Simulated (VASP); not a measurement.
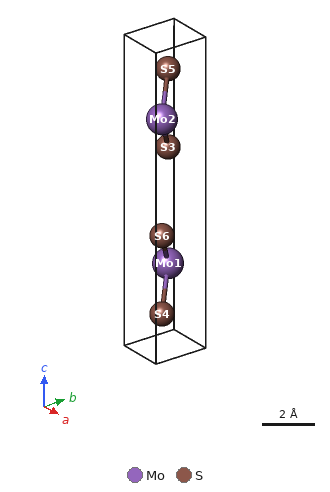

Figure 1. The structure as given in the input (ball-and-stick view of the cell of the calculation, seen slightly off an axis; atoms are numbered from 1 in the order of the input). Near neighbours in the crystal (not all of them lie inside the picture): Mo has 6 S at 2.42 Å; S has 3 Mo at 2.42 Å.

## MoS$_{2}$: geometry relaxation (part 1 of 2)

MoS$_{2}$ (6 atoms in the cell), computed with Kohn-Sham DFT of a periodic cell, optB88-vdW, VASP PAW PBE potentials, recommended, no spin polarisation (VASP 6.6.1).

The structure derives from an entry of the Crystallography Open Database.

## INCAR
```
PREC = Accurate ; ENCUT = 520
EDIFF = 1E-6 ; ISMEAR = 0
SIGMA = 0.05 ; LREAL = False
LASPH = True ; NELM = 80
ALGO = Normal ; ISIF = 2
LWAVE = False ; LCHARG = False
GGA = BO ; LUSE_VDW = True
AGGAC = 0.0 ; PARAM1 = 0.1833333333
PARAM2 = 0.22 ; IBRION = 2
NSW = 60 ; EDIFFG = -0.005
KPAR = 2
```

## KPOINTS
```
Automatic mesh
0
Gamma
  12 12 3
```

## POSCAR
```
MoS2                                    
1.0
    3.1925752877      0.0000000000     -0.0000000000
   -1.5962876438      2.7648513026      0.0000000000
   -0.0000000000     -0.0000000000     12.4693662304
  Mo              S             
     2     4
Direct
     0.3333333332999970    0.6666666667000030    0.2500000000000000
     0.6666666667000030    0.3333333332999970    0.7500000000000000
     0.3333333332999970    0.6666666667000030    0.6241330015070974
     0.6666666667000030    0.3333333332999970    0.1241330015070975
     0.3333333332999970    0.6666666667000030    0.8758669984929026
     0.6666666667000030    0.3333333332999970    0.3758669984929025
```

Command:
```bash
cat potpaw_PBE.64/Mo_sv/POTCAR potpaw_PBE.64/S/POTCAR > POTCAR
mpirun -np 2 vasp_std > vasp.out
```

## OSZICAR
```
N       E                     dE             d eps       ncg     rms          rms(c)
DAV:   1     0.464912603322E+03    0.46491E+03   -0.29728E+04  2652   0.159E+03
DAV:   2    -0.883849164640E+01   -0.47375E+03   -0.46398E+03  2915   0.398E+02
DAV:   3    -0.338084043614E+02   -0.24970E+02   -0.24808E+02  3088   0.795E+01
DAV:   4    -0.343670504692E+02   -0.55865E+00   -0.55712E+00  2858   0.120E+01
DAV:   5    -0.343852339054E+02   -0.18183E-01   -0.18178E-01  3069   0.197E+00    0.312E+01
DAV:   6    -0.322349200097E+02    0.21503E+01   -0.26988E+01  2571   0.262E+01    0.132E+01
DAV:   7    -0.316461750530E+02    0.58874E+00   -0.11635E+01  2614   0.173E+01    0.781E+00
DAV:   8    -0.313269266922E+02    0.31925E+00   -0.15443E+00  3056   0.676E+00    0.284E+00
DAV:   9    -0.313397204953E+02   -0.12794E-01   -0.17252E-01  3285   0.196E+00    0.138E+00
DAV:  10    -0.313306517741E+02    0.90687E-02   -0.82108E-02  2882   0.151E+00    0.353E-01
DAV:  11    -0.313304271584E+02    0.22462E-03   -0.31355E-03  2909   0.314E-01    0.243E-01
DAV:  12    -0.313301726677E+02    0.25449E-03   -0.10583E-03  2878   0.160E-01    0.892E-02
DAV:  13    -0.313301534600E+02    0.19208E-04   -0.19979E-04  3183   0.715E-02    0.174E-02
DAV:  14    -0.313301544890E+02   -0.10290E-05   -0.77534E-06  2525   0.157E-02    0.190E-02
DAV:  15    -0.313301545278E+02   -0.38852E-07   -0.67467E-07  1892   0.481E-03
   1 F= -.31330155E+02 E0= -.31330155E+02  d E =-.313302E+02
```

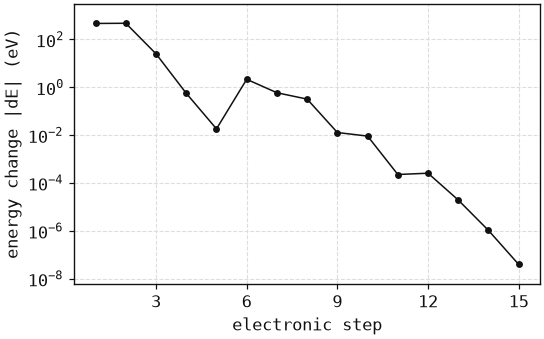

Figure 2. Convergence of the self-consistent field: energy change |dE| against the electronic step. It takes 15 electronic steps. The density is held fixed in the first few steps, and dE rises again when its update begins.

## Parts of OUTCAR
```
PREC = Accurate
   ENCUT = 520
   EDIFF = 1E-6
   ISMEAR = 0
   LREAL = False
   LASPH = True
   NELM = 80
   ISIF = 2
   GGA = BO
   IBRION = 2
   NSW = 60
   EDIFFG = -0.005

 ion  position               nearest neighbor table
   1  0.333  0.667  0.250-   4 2.42   6 2.42   4 2.42   6 2.42   4 2.42   6 2.42
   2  0.667  0.333  0.750-   3 2.42   5 2.42   3 2.42   5 2.42   3 2.42   5 2.42
   3  0.333  0.667  0.624-   2 2.42   2 2.42   2 2.42
   4  0.667  0.333  0.124-   1 2.42   1 2.42   1 2.42
   5  0.333  0.667  0.876-   2 2.42   2 2.42   2 2.42
   6  0.667  0.333  0.376-   1 2.42   1 2.42   1 2.42

  LATTYP: Found a hexagonal cell.
 ALAT       =     3.1925752877
 C/A-ratio  =     3.9057391312

  Lattice vectors:

 A1 = (   3.1925752877,   0.0000000000,   0.0000000000)
 A2 = (  -1.5962876438,   2.7648513026,   0.0000000000)
 A3 = (   0.0000000000,   0.0000000000,  12.4693662304)

Analysis of symmetry for initial positions (statically):
=====================================================================
 Subroutine PRICEL returns:
 Original cell was already a primitive cell.

 Routine SETGRP: Setting up the symmetry group for a
 hexagonal supercell.

 Subroutine GETGRP returns: Found 24 space group operations
 (whereof 12 operations were pure point group operations)
 out of a pool of 24 trial point group operations.

The static configuration has the point symmetry D_3d.
 The point group associated with its full space group is D_6h.

Analysis of symmetry for dynamics (positions and initial velocities):
=====================================================================
 Subroutine PRICEL returns:
 Original cell was already a primitive cell.

 Routine SETGRP: Setting up the symmetry group for a
 hexagonal supercell.

 Subroutine GETGRP returns: Found 24 space group operations
 (whereof 12 operations were pure point group operations)
 out of a pool of 24 trial point group operations.

The dynamic configuration has the point symmetry D_3d.
 The point group associated with its full space group is D_6h.

 Subroutine INISYM returns: Found 24 space group operations
 (whereof 12 operations are pure point group operations),
 and found     1 'primitive' translations

----------------------------------------------------------------------------------------

                                     Primitive cell

  volume of cell :     110.0670

  direct lattice vectors                    reciprocal lattice vectors
     3.192575288  0.000000000  0.000000000     0.313226756  0.180841552  0.000000000
    -1.596287644  2.764851303  0.000000000     0.000000000  0.361683104  0.000000000
     0.000000000  0.000000000 12.469366230     0.000000000  0.000000000  0.080196538

  length of vectors
     3.192575288  3.192575288 12.469366230     0.361683104  0.361683104  0.080196538

  position of ions in fractional coordinates (direct lattice)
     0.333333333  0.666666667  0.250000000
     0.666666667  0.333333333  0.750000000
     0.333333333  0.666666667  0.624133002
     0.666666667  0.333333333  0.124133002
     0.333333333  0.666666667  0.875866998
     0.666666667  0.333333333  0.375866998

  ion indices of the primitive-cell ions
   primitive index   ion index
                 1           1
                 2           2
                 3           3
                 4           4
                 5           5
                 6           6

----------------------------------------------------------------------------------------

 KPOINTS: Automatic mesh

Automatic generation of k-mesh.
 Grid dimensions read from file:
 generate k-points for:   12   12    3

 Generating k-lattice:

  Cartesian coordinates                     Fractional coordinates (reciprocal lattice)
     0.026102230  0.015070129  0.000000000     0.083333333  0.000000000  0.000000000
     0.000000000  0.030140259  0.000000000     0.000000000  0.083333333  0.000000000
     0.000000000  0.000000000  0.026732179     0.000000000  0.000000000  0.333333333

  Length of vectors
     0.030140259  0.030140259  0.026732179

  Shift w.r.t. Gamma in fractional coordinates (k-lattice)
     0.000000000  0.000000000  0.000000000

 Subroutine IBZKPT returns following result:
 ===========================================

 Found     38 irreducible k-points:

 Following reciprocal coordinates:
            Coordinates               Weight
  0.000000  0.000000  0.000000      1.000000
  0.083333  0.000000  0.000000      6.000000
  0.166667  0.000000  0.000000      6.000000
  0.250000  0.000000  0.000000      6.000000
  0.333333  0.000000  0.000000      6.000000
  0.416667  0.000000  0.000000      6.000000
  0.500000  0.000000  0.000000      3.000000
  0.083333  0.083333  0.000000      6.000000
  0.166667  0.083333  0.000000     12.000000
  0.250000  0.083333  0.000000     12.000000
  0.333333  0.083333  0.000000     12.000000
  0.416667  0.083333  0.000000     12.000000
  0.166667  0.166667  0.000000      6.000000
  0.250000  0.166667  0.000000     12.000000
  0.333333  0.166667  0.000000     12.000000
  0.416667  0.166667  0.000000      6.000000
  0.250000  0.250000  0.000000      6.000000
  0.333333  0.250000  0.000000     12.000000
  0.333333  0.333333  0.000000      2.000000
  0.000000  0.000000  0.333333      2.000000
  0.083333  0.000000  0.333333     12.000000
  0.166667  0.000000  0.333333     12.000000
  0.250000  0.000000  0.333333     12.000000
  0.333333  0.000000  0.333333     12.000000
 [... further k-points ...]
   k-points           NKPTS =     38   k-points in BZ     NKDIM =     38   number of bands    NBANDS=     31
   number of dos      NEDOS =    301   number of ions     NIONS =      6
   total plane-waves  NPLWV =  55296
   dimension x,y,z NGX =    24 NGY =   24 NGZ =   96
   dimension x,y,z NGXF=    48 NGYF=   48 NGZF=  192
   ions per type =               2   4
   NGX,Y,Z   is equivalent  to a cutoff of  12.50, 12.50, 12.80 a.u.
   NGXF,Y,Z  is equivalent  to a cutoff of  24.99, 24.99, 25.60 a.u.
 SYSTEM =  unknown system
   PREC   = accura    normal or accurate (medium, high low for compatibility)
   ISTART =      0    job   : 0-new  1-cont  2-samecut
   ICHARG =      2    charge: 1-file 2-atom 10-const
   ISPIN  =      1    spin polarized calculation?
   LNONCOLLINEAR =      F non collinear calculations
   LSORBIT =      F    spin-orbit coupling
   LASPH  =      T    aspherical Exc in radial PAW
   ENCUT  =  520.0 eV  38.22 Ry    6.18 a.u.   5.94  5.94 23.18*2*pi/ulx,y,z
   NELM   =     80;   NELMIN=  2; NELMDL= -5     # of ELM steps
   EDIFF  = 0.1E-05   stopping-criterion for ELM
   LREAL  =      F    real-space projection
   EDIFFG = -.5E-02   stopping-criterion for IOM
   NSW    =     60    number of steps for IOM
   IBRION =      2    ionic relax: 0-MD 1-quasi-New 2-CG
   NFREE  =      1    steps in history (QN), initial steepest desc. (CG)
   ISIF   =      2    stress and relaxation
   ISYM   =      2    0-nonsym 1-usesym 2-fastsym
   POTIM  = 0.5000    time-step for ionic-motion
   TEBEG  =    0.0;   TEEND  =   0.0 temperature during run
   PSTRESS=    0.0 pullay stress
   NELECT =      52.0000    total number of electrons
   NUPDOWN=      -1.0000    fix difference up-down
   EMIN   =  10.00;   EMAX   =-10.00  energy-range for DOS
   EFERMI =   0.00;   METHOD = LEGACY
   ISMEAR =     0;   SIGMA  =   0.05  broadening in eV -4-tet -1-fermi 0-gaus
   EFERMI_NEDOS =   21; number of points for ismear=-14 and -15
   IALGO  =     38    algorithm
   IMIX   =      4    mixing-type and parameters
     AMIX     =   0.40;   BMIX     =  1.00
     AMIX_MAG =   1.60;   BMIX_MAG =  1.00
  volume/ion in A,a.u.               =      18.34       123.79
  Fermi-wavevector in a.u.,A,eV,Ry     =   1.275039  2.409475 22.119328  1.625725
  Thomas-Fermi vector in A             =   2.407774
   LORBIT       =      0    0 simple, 1 ext, 2 COOP (PROOUT), +10 PAW based schemes
   GGA     = BO    functional components
   LHFCALC =     F    Hartree Fock is set to
   AEXX    =    0.0000 exact exchange contribution
   IVDW_NL    =     1    kernel type
   BPARAM     = 6.3000
   IVDW    =     0    specifies the selected vdW correction
   LEPSILON=     F    determine dielectric tensor
   LRPA    =     F    only Hartree local field effects (RPA)
 conjugate gradient relaxation of ions
 non-spin polarized calculation
 Gauss-broadening in eV      SIGMA  =   0.05
  energy-cutoff  :      520.00
  volume of cell :      110.07
 maximum number of plane-waves:      3006
 NGX is ok and might be reduce to    24
   NGX = 11   NGY = 11   NGZ = 47

 number of electron      51.9999999 magnetization

 Free energy of the ion-electron system (eV)
  ---------------------------------------------------
  ext. energy  EPLUGINS =         0.00000000
  ---------------------------------------------------
  free energy    TOTEN  =       -31.33015453 eV
```

Time and hardware: the optB88-vdW relaxation behind this (6 atoms in its input) took 76 s of wall time on 2 MPI ranks of Intel Xeon 6975P-C (Granite Rapids). The host was shared, so the time is rough.
